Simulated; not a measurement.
# LiCl (Fm-3m):H_Cl (−1), local modes and isotope shifts

Which modes are local to H_Cl in LiCl (Fm-3m), and how do they shift with mass?

Method: plane-wave PAW DFT, PBE; finite-displacement force constants among the atoms nearest to a defect, the others at rest; PAW set soft_1.

## Step 1: Starting point

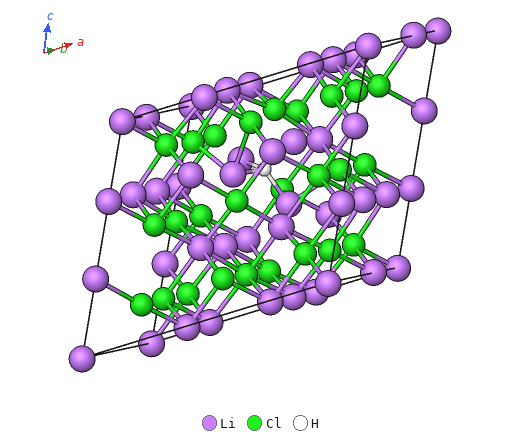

The starting structure, seen slightly off an axis (lithium purple, chlorine green, hydrogen white). Bonds to atoms that aren't drawn are left out. Some periodic images of atoms are drawn too.

The cell holds 54 atoms: 27 Li, 26 Cl and 1 H. Its edges and angles: a = 10.923 Å, b = 10.923 Å, c = 10.923 Å, α = 60.0°, β = 60.0°, γ = 60.0°. It derives from LiCl (space group Fm-3m). Nearest the centre at fractional (0.500, 0.500, 0.500): H28 at 1.14 Å, Li51 at 1.58 Å, Li29 at 1.59 Å, Li47 at 2.59 Å, Li35 at 2.59 Å, Li45 at 2.63 Å, Li33 at 2.63 Å, Cl46 at 3.54 Å. The cell carries charge −1.

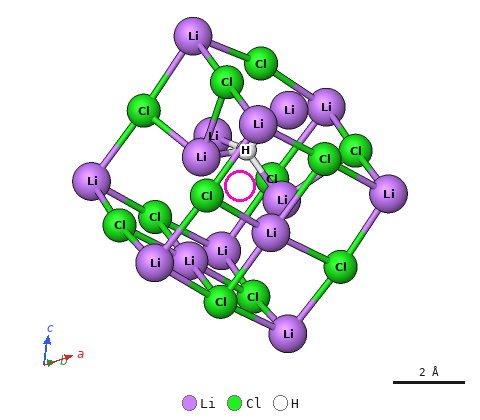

The atoms within 5 Å of the centre. A ring marks the centre wherever it is empty.

The cell's shortest repeat is 10.9 Å.

## Step 2: Vibrational modes, charge −1, moment 1

Displacing only the atoms next to the defect is far cheaper than the whole cell and serves for modes that stay there; each atom costs up to six self-consistent solves.

The 5 atoms nearest to the defect's light atom are displaced in turn, the others stay at rest.

phon.qm1_M1/input.yaml

```yaml
crystal:
  lattice:
    - [0.0, 7.72382158, 7.72382158]
    - [7.72382158, 0.0, 7.72382158]
    - [7.72382158, 7.72382158, 0.0]
  atoms:
    - { symbol: Li, position: [7.036395e-05, 0.00023192202, -0.00357445478] }
    - { symbol: Cl, position: [0.16765686281, 0.16790380397, 0.16096055987] }
    - { symbol: Li, position: [-4.884502e-05, 0.00018040295, 0.33313018955] }
    - { symbol: Cl, position: [0.16521817923, 0.16543299128, 0.49772066141] }
    - { symbol: Li, position: [-7.733045e-05, 0.00013248073, 0.65979082008] }
    - { symbol: Cl, position: [0.15966503966, 0.15987698293, 0.8370493599] }
    - { symbol: Li, position: [0.0051696396, 0.33315034498, -0.00809960436] }
    - { symbol: Cl, position: [0.16210952086, 0.49865940027, 0.16636940698] }
    - { symbol: Li, position: [-0.00802998736, 0.33652652279, 0.33018421687] }
    - { symbol: Cl, position: [0.15961431335, 0.50304996165, 0.49219952354] }
    - { symbol: Li, position: [0.00512273735, 0.33107334942, 0.66542794312] }
    - { symbol: Cl, position: [0.17423039266, 0.50164268551, 0.82321232765] }
    - { symbol: Li, position: [-0.00547534882, 0.66922075245, 0.00171371045] }
    - { symbol: Cl, position: [0.16783461831, 0.83223620951, 0.16393352268] }
    - { symbol: Li, position: [-0.00548740164, 0.6671674178, 0.33020289001] }
    - { symbol: Cl, position: [0.16666295892, 0.83345600347, 0.49325246853] }
    - { symbol: Li, position: [0.00797191, 0.66366005255, 0.65867210403] }
    - { symbol: Cl, position: [0.16929242716, 0.83084977311, 0.82970260238] }
    - { symbol: Li, position: [0.33294339553, 0.00538019357, -0.0080950321] }
    - { symbol: Cl, position: [0.49844473478, 0.1623104236, 0.16639329274] }
    - { symbol: Li, position: [0.33632140706, -0.00786770964, 0.33020488414] }
    - { symbol: Cl, position: [0.50280309375, 0.15986367906, 0.49222320992] }
    - { symbol: Li, position: [0.33083955398, 0.005340544, 0.66544948685] }
    - { symbol: Cl, position: [0.50142876776, 0.17438516133, 0.82328987124] }
    - { symbol: Li, position: [0.33185871042, 0.33206569531, 0.00189830861] }
    - { symbol: Cl, position: [0.49990859124, 0.50010877192, 0.16043958252] }
    - { symbol: Li, position: [0.331993607, 0.332205736, 0.33859879355] }
    - { symbol: H, position: [0.50006034076, 0.50009776033, 0.60451308669] }
    - { symbol: Li, position: [0.39836098668, 0.39855295328, 0.62273309635] }
    - { symbol: Cl, position: [0.500003796, 0.50018525346, 0.85771899613] }
    - { symbol: Li, position: [0.32906967218, 0.6708530543, 0.00251597165] }
    - { symbol: Cl, position: [0.4970388349, 0.84036323706, 0.15480080747] }
    - { symbol: Li, position: [0.33872421465, 0.661111609, 0.32154726768] }
    - { symbol: Cl, position: [0.49831043332, 0.82575432724, 0.49907074575] }
    - { symbol: Li, position: [0.35001151433, 0.64995146378, 0.68320038455] }
    - { symbol: Cl, position: [0.50152241245, 0.83801475982, 0.82705626011] }
    - { symbol: Li, position: [0.66898258017, -0.00525100062, 0.00170144065] }
    - { symbol: Cl, position: [0.83201621173, 0.16806023917, 0.16392714484] }
    - { symbol: Li, position: [0.66696398875, -0.00526253796, 0.33019550783] }
    - { symbol: Cl, position: [0.83313692752, 0.16698461992, 0.49327234829] }
    - { symbol: Li, position: [0.66346691325, 0.0081266789, 0.65869493565] }
    - { symbol: Cl, position: [0.83066085108, 0.16949842772, 0.82970947537] }
    - { symbol: Li, position: [0.67066595155, 0.32926682718, 0.00250918146] }
    - { symbol: Cl, position: [0.84014119968, 0.497278995, 0.1547953605] }
    - { symbol: Li, position: [0.66093193815, 0.33892058524, 0.32152748643] }
    - { symbol: Cl, position: [0.82562838306, 0.49852979872, 0.49907595871] }
    - { symbol: Li, position: [0.64983323523, 0.35013675204, 0.68318506255] }
    - { symbol: Cl, position: [0.83782901753, 0.5017307348, 0.82705657451] }
    - { symbol: Li, position: [0.66783709534, 0.6680472309, 0.00274840709] }
    - { symbol: Cl, position: [0.8403956088, 0.84060831356, 0.15632403619] }
    - { symbol: Li, position: [0.60123112974, 0.60139410822, 0.41966000982] }
    - { symbol: Cl, position: [0.83222467584, 0.83245600285, 0.49653614052] }
    - { symbol: Li, position: [0.66798082463, 0.66816047522, 0.66588555417] }
    - { symbol: Cl, position: [0.83480079854, 0.83499256351, 0.82830079687] }
  host:
    repeats: [3, 3, 3]
    atoms:
      - { symbol: Li, position: [0.0, 0.0, 0.0] }
      - { symbol: Cl, position: [0.5, 0.5, 0.5] }
total_charge: -1
basis:
  ecutwfc: 420
  xc_grid: 2
hamiltonian:
  xc: pbe
  pseudopotentials: { kind: paw, paw: { folder: soft_1 } }
kpoints:
  mp_grid: { grid: [1, 1, 1] }
magnetization:
  spin_polarized: true
  initial_magnetization: 1
  spin_locking: { lock_magnetization: hard }
scf:
  occupations: { method: fermi_dirac, width: 0.01 }
  max_iter: 100
output: {}
checkpoint:
  read: "../qm1_M1.relax_smeared.run"
  write: "../phon.qm1_M1.run"
  compress: false
  write_wavefunctions: false
  write_every: 100000
phonons:
  supercell: [1, 1, 1]
  displaced_sites: [27, 28, 34, 46, 50]
```

Command:

```
$ dft run input.yaml --threads 4 --pin off --max-ram 7536MiB --backend cpu --events-out ev --progress --plain --runs-dir out
```

Numbers of over 12 decimals in the logs are rounded to 6 here.

The program printed:

```text
[... repeated set-up lines and file paths are left out, and long positions are rounded to six places ...]
Engine: dft, aarch64-unknown-linux-gnu
Pseudopotentials: kind: paw
Pseudopotential: Li, paw, valence charge 3, recommended cutoff 420 eV (normal), soft_1/Li.paw
Pseudopotential: Cl, paw, valence charge 7, recommended cutoff 420 eV (normal), soft_1/Cl.paw
Pseudopotential: H, paw, valence charge 1, recommended cutoff 420 eV (normal), soft_1/H.paw
Functional definition: PBE
  parameter kappa = 0.804
  parameter beta = 0.066725
  exchange = pbe_x(kappa = kappa, mu = beta*pi^2/3)
  correlation = pbe_c(beta = beta)
Crystal: 54 atoms, lattice volume = 921.567 Å³
Basis set: ecut = 420 eV, 18053 PW (Γ), exchange–correlation on 150×150×150 points (8 copies of the dense FFT grid, shifted against one another)
Bands: 187, of which v1, the nominal top of the filled ones, is band 133 counted from 1 (132 counted from 0)
Symmetry: 1 space group operations
k-points: 1
Non-local potential: Li, projectors of the file, l = 0: 3, l = 1: 2, l = 2: 1
Non-local potential: Cl, projectors of the file, l = 0: 2, l = 1: 2, l = 2: 1
Non-local potential: H, projectors of the file, l = 0: 2, l = 1: 1
PAW form: soft (Blöchl's): semilocal exchange-correlation on the pseudo side does not see the compensation charge
PAW one-centre angular grid: Li, 110 points (default); XC on 96 Gauss nodes
PAW one-centre angular grid: Cl, 110 points (default); XC on 64 Gauss nodes
PAW one-centre angular grid: H, 110 points (default); XC on 64 Gauss nodes
Initial density: read from a saved state, or passed on in memory by an earlier SCF of this step, an earlier step, the calling program or the single point that the run made first
Starting moments: Σ|m| = 1 μB on 54 of 54 sites; this step starts from the density that it was given
Initial wavefunctions: those read from a saved state, or passed on in memory by an earlier step or the calling program
Functional: x = pbe(κ = 0.804, μ = 0.219515), c = pbe(β = 0.066725)
iter 1 solved again at ethr=2.53e-11 eV; its pass at ethr=3.10e-3 eV (dr2=6.72e-8 eV) is discarded
SCF iter   1: F=—  HF=-33696.277814 eV  |F-HF|=—  |Δ(HF+E_count)|=         —  Δρ=1.21e-6 (↑1.21e-6 ↓1.21e-6)  dr2=6.72e-8  dr2_m=2.59e-10  M=1.000 μB ∫|m|=1.042 μB  β_m=0.30  ethr=2.53e-11  ⟨swp⟩=1.5  Hψ=1048  notcnv=0
preconditioner: auto → Resta (q_TF=auto, 2.217 Å⁻¹)  ε∞=3.4  [insulator: Δε(μ)=1.537 eV  Ē_g=9.858 eV  σ=0.010 eV  W_gap=1.00  n_scr=168 (ndim 8)  ℏωp=15.4 eV  f_vac=0.001  D(μ)=0.00/eV (n_scr^D=0)  ε∞_Penn≈3.4]
spin=Collinear: Resta preconditioning applied to the charge; magnetization (m = ρ↑ − ρ↓) channel mixes plain (no charge-response kernel on spin).
SCF iter   2: F=—  HF=-33696.277814 eV  |F-HF|=—  |Δ(HF+E_count)|=   1.23e-8  Δρ=9.37e-7 (↑9.36e-7 ↓9.37e-7)  dr2=4.27e-8  dr2_m=1.56e-10  M=1.000 μB ∫|m|=1.042 μB  β_m=0.65  ethr=2.53e-11  ⟨swp⟩=1.5  Hψ=375  notcnv=0
SCF iter   3: F=—  HF=-33696.277814 eV  |F-HF|=—  |Δ(HF+E_count)|=   2.22e-8  Δρ=1.30e-7 (↑1.30e-7 ↓1.27e-7)  dr2=6.30e-10  dr2_m=8.24e-12  M=1.000 μB ∫|m|=1.042 μB  β_m=0.82  ethr=1.61e-11  ⟨swp⟩=2.0  Hψ=594  notcnv=0
SCF iter   4: F=-33696.277814 eV  HF=-33696.277814 eV  |F-HF|=2.18e-11  |Δ(HF+E_count)|=  2.04e-10  Δρ=3.09e-8 (↑3.09e-8 ↓3.08e-8)  dr2=4.97e-11  dr2_m=4.13e-13  M=1.000 μB ∫|m|=1.042 μB  ethr=1.00e-12  ⟨swp⟩=5.0  Hψ=1052  notcnv=0
SCF 1 converged in 4 iterations: F = -33696.277814 eV  dr2 = 4.97e-11
[...]
SCF 2 converged in 7 iterations: F = -33696.277806 eV  dr2 = 9.11e-13
[...]
SCF 3 converged in 4 iterations: F = -33696.277806 eV  dr2 = 9.73e-13
[...]
SCF 4 converged in 7 iterations: F = -33696.277821 eV  dr2 = 1.13e-12
[...]
SCF 5 converged in 4 iterations: F = -33696.277801 eV  dr2 = 9.97e-13
[...]
SCF 12 converged in 7 iterations: F = -33696.277819 eV  dr2 = 2.42e-12
[...]
SCF 13 converged in 4 iterations: F = -33696.277797 eV  dr2 = 8.35e-13
[...]
SCF 14 converged in 7 iterations: F = -33696.277816 eV  dr2 = 2.66e-12
[...]
SCF 27 converged in 4 iterations: F = -33696.277802 eV  dr2 = 1.10e-12
[...]
SCF 28 converged in 7 iterations: F = -33696.277808 eV  dr2 = 1.59e-12
[...]
SCF 29 converged in 4 iterations: F = -33696.277804 eV  dr2 = 1.06e-12
[...]
SCF 30 converged in 7 iterations: F = -33696.277813 eV  dr2 = 1.52e-12
[...]
SCF 31 converged in 4 iterations: F = -33696.277804 eV  dr2 = 1.51e-12
SCF converged after 4 iterations
Magnetization: 1.0000 μB (133.0000 up, 132.0000 down)
Absolute magnetization: 1.0411 μB (∫|ρ↑−ρ↓|, with the PAW one-centre terms)
Spin contamination: 0.0019 ħ² per cell (⟨S²⟩ above its minimum at these occupations)
Per-site moments (μB) at R_I (Å): [(9.571496061094463e-5, 1.017123), (0.000342712, 1.046446), (0.00133823, 1.041531), [... 51 left out ...]
Free energy (F): -33696.277814 eV
Harris-Foulkes:  -33696.277814 eV  (|F-HF|=2.18e-11)
Internal energy: -33696.277814 eV  (E = F + TS)
E sigma→0 (E₀):  -33696.277814 eV
Fermi energy:    6.780606 (↑ 6.995283, ↓ 4.736666) eV
--- Per-component energies (eV) ---
  E_band       = -2834.609720
  E_kinetic    = 4466.064474
  E_local      = -8998.213846  (includes V_loc(G=0)·N_el)
  E_nonlocal   = 281.216882
  E_hartree    = 2682.176797
  E_xc         = -3077.265860
  E_vxc        = -3394.820444  (∫ρ·V_xc dr)
  E_paw        = -17791.729815  (= ΣΔE_a)
  E_vpaw       = -553.218892  (= ΣTr[D̂ρ^β])
  E_aug_tail   = 0.008574  (compensation charges beyond the density's cutoff)
  E_ewald      = -11258.535021
  E_smearing   = -0.000000  (= −TS)
  E_closure    = -0.000000  (closes the sum)
  E_deformation_potential = -11.025717  (in the stress; not in F)
  Σ components = -33696.277814   (vs F -33696.277814, Δ=0.00e0)
--- Forces (eV/Å), atoms counted from 1 ---
  atom   1  Li     0.00017372     0.00001599    -0.00114718
  atom   2  Cl     0.00266355     0.00267516    -0.00091993
  [... 21 atoms left out ...]
  atom  24  Cl    -0.00814892     0.00616461     0.00381552
  [... 3 atoms left out ...]
  atom  28  H      0.00452069     0.00332076    -0.00812920
  atom  29  Li    -0.00133345    -0.00077455     0.00435698
  [... 3 atoms left out ...]
  atom  33  Li    -0.00046861     0.00078659     0.00058907
  atom  34  Cl     0.00571759    -0.00719453     0.00144865
  atom  35  Li     0.00006346     0.00402592     0.00183745
  [... 9 atoms left out ...]
  atom  45  Li     0.00098601    -0.00059318     0.00044988
  atom  46  Cl    -0.00752429     0.00487898     0.00063762
  atom  47  Li     0.00370698     0.00085525     0.00169042
  [... 3 atoms left out ...]
  atom  51  Li    -0.00039693    -0.00029824     0.00246783
  [... 3 atoms left out ...]
  max |Σ_I F_I| component: 4.29e-6 eV/Å
--- Band table (eV) ---
  k-point 0 ↑: bands = ["-42.3350", "-42.3338", "-42.2730", "-42.2708", [... 179 left out ...] "11.5621", "11.6712", "11.6737", "11.7092"]
  k-point 0 ↓: bands = ["-42.3349", "-42.3336", "-42.2707", "-42.2706", [... 179 left out ...] "11.5727", "11.6852", "11.7138", "11.7309"]
--- Phonons: 30 displaced members + reference (amplitude 0.0025 Å, Σ member SCF iterations 165) ---
  symmetry images taken by strict's conditions (phonons.symmetry_images: auto; settled by no image being taken that strict refuses)
  force constants formed among 5 of 54 sites (H 27, Li 28, Li 34, Li 46, Li 50); the other 49 at rest. The modes move the named sites alone.
  the frequencies, the zero-point energy and the sums are of the block with the acoustic sum rule laid on its rows. Row sums over every site: 1.6e-4 eV/Å² at the most
  transpose residual: 9.4e-5 eV/Å²
  largest component of a force at the reference: 8.1e-3 eV/Å on a named site, 8.1e-3 eV/Å on a site at rest
  frequencies among the named sites at Γ of the cell (cm⁻¹): 158.81 187.84 192.75 201.94 203.62 208.52 218.67 261.38 287.71 305.87 308.52 381.89 893.07 992.51 1030.62
  unstable modes among the named sites: 0
  frequencies as built, with no sum rule (cm⁻¹): 158.80 187.83 192.75 201.95 203.61 208.52 218.66 261.37 287.70 305.87 308.52 381.89 893.08 992.51 1030.62
  zero-point energy: 0.361644 eV/cell   skipped modes (ω ≤ 0): 0
  not written: the harmonic force-constant file, the file of eigenvectors (these modes' are written with the force constants), the density of states and the dispersion, which are of every site
```

Wall time 2.5 min (4 threads of Arm Neoverse V2, shared host); peak memory 1.4 GiB.

The column dr2 measures how far the density is from self-consistency, as an energy; F and HF (Harris–Foulkes) agree once it is small.

Frequencies (cm⁻¹): 159, 188, 193, 202, 204, 209, 219, 261, 288, 306, 309, 382, 893, 993, 1031.

The highest modes, neighbours within 0.3 cm⁻¹ together, with the atoms that hold the largest share of the mass-weighted motion:

```
mode (cm⁻¹)  modes   mostly on  share
       1031      1         H28   0.97
        993      1         H28   0.97
        893      1         H28   0.95
        382      1  4 Li atoms   1.00
        309      1  4 Li atoms   1.00
        306      1  4 Li atoms   1.00
        288      1  4 Li atoms   0.98
        261      1  4 Li atoms   0.99
        219      1  4 Li atoms   1.00
        209      1  2 Li atoms   0.94
        204      1  4 Li atoms   1.00
        202      1  4 Li atoms   0.98
```

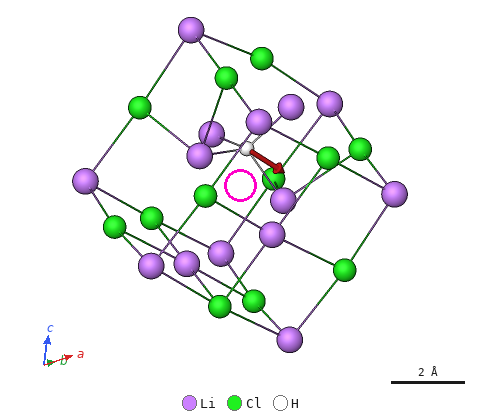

Displacements in the mode at 1031 cm⁻¹; arrows are exaggerated. A ring marks the centre wherever it is empty.

The same force constants with one atom's mass changed (harmonic; one of equivalent atoms and modes; a selection: the three modes with most weight on each atom were tried, and rows pass where the shift fits the atom's share). 0.113 u is the muon, whose zero-point motion makes the harmonic value poor.

```csv
atom,mass (u),new mass (u),mode (cm⁻¹),with the new mass (cm⁻¹),old over new
H28,1.008,0.113,1031,3031,0.340
H28,1.008,0.113,992,2924,0.339
H28,1.008,0.113,893,2607,0.343
H28,1.008,2.014,1031,741,1.391
H28,1.008,2.014,992,712,1.393
H28,1.008,2.014,893,648,1.378
H28,1.008,3.016,1031,616,1.674
H28,1.008,3.016,992,591,1.679
H28,1.008,3.016,893,545,1.640
Li51,6.940,6.015,261,269,0.972
Li51,6.940,6.015,208,214,0.974
Li51,6.940,6.015,202,208,0.970
Li29,6.940,6.015,193,196,0.985
```

## Step 3: Results

```yaml
atoms_displaced: 5
highest_modes: 1031, 993, 893, 382 cm⁻¹
highest_mode_lies_on: H28, share 0.97
```

The highest mode among the displaced atoms lies at 1031 cm⁻¹, with a share of 0.97 on H28. More than 3 % above the host's highest zone-centre mode (383 cm⁻¹, from a linear-response run of the host's unit cell, which may be at another functional or a lower cutoff, so it is good to some per cent) lie 1031 cm⁻¹ (H28), 993 cm⁻¹ (H28), 893 cm⁻¹ (H28). A mode above the host's spectrum can't spread into the crystal, and holding atoms can only lower the highest mode, so that one is local unless the host has higher modes off the zone centre. In the relaxed cell the nearest neighbours of H28 are Li51 at 1.81 Å, Li29 at 1.82 Å and Li47 at 1.85 Å. Whether the electrons beyond those of H⁺ bind to the hydrogen or fill the cell's lowest conduction state wasn't tested here; in the second case these are the modes of H⁺ beside free electrons. Deuterium moves the 1031 cm⁻¹ mode to 741 cm⁻¹, a ratio of 1.391 against √2 = 1.414 for a hydrogen on a fixed wall. Limits: harmonic modes at zero temperature, the far atoms held, one cell of 54 atoms sampled at the zone centre, and PBE's own bond lengths, which move frequencies by a few per cent.

[Logs are printed without paths, hosts, clocks, repeated set-up lines and the standing remarks that a program may print on its own settings, such as how far it seeks lower states.]

[Hosts, paths, dates, database ids (printed as entryN), source tags and the programs' standing remarks are cut or masked in the printed files.]

[For some hosts the program warned that the k-mesh of the response run may be too coarse for force constants and the static dielectric constant; such warnings are not shown here.]
